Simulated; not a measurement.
# As on the Al site in Al₂O₃: how the atoms around it move

As on the Al site in Al₂O₃, a crystal with space group R3̄c: charge state +2, in a supercell of 80 atoms. The atoms were relaxed with PBEsol.

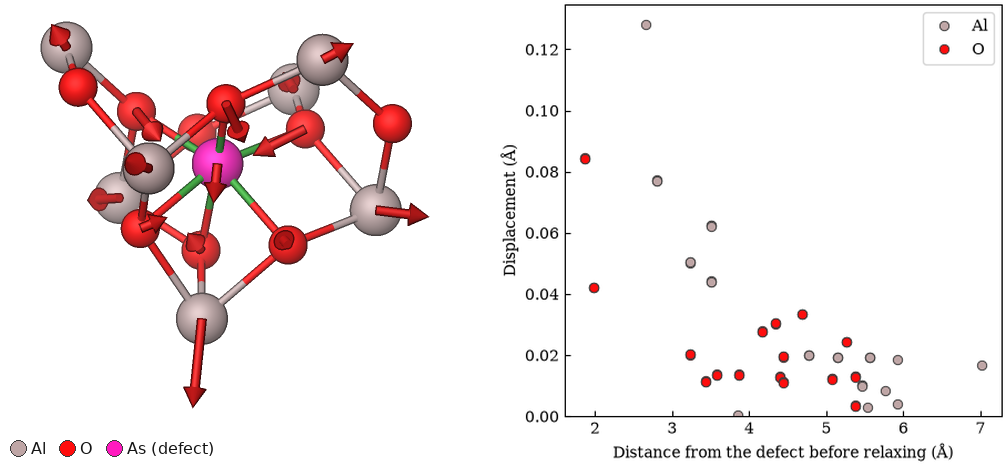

Left: the surroundings of the defect before relaxing, with arrows 12 times as long as the displacements. Right: how far each other atom moves.

The nearest neighbours of the As atom are six O. Their distance from it shrinks from 1.92 to 1.86 Å on average. The largest displacement of another atom is 0.13 Å; beyond 4.8 Å, half the shortest distance between a defect and its periodic image, no atom moves by more than 0.03 Å.

The run (relaxation of atoms, PBEsol, Al31AsO48, 80 atoms, charge +2, k-mesh 1×1×1, cutoff 420 eV) took 61 s on 4 threads of Arm Neoverse V1, shared host.
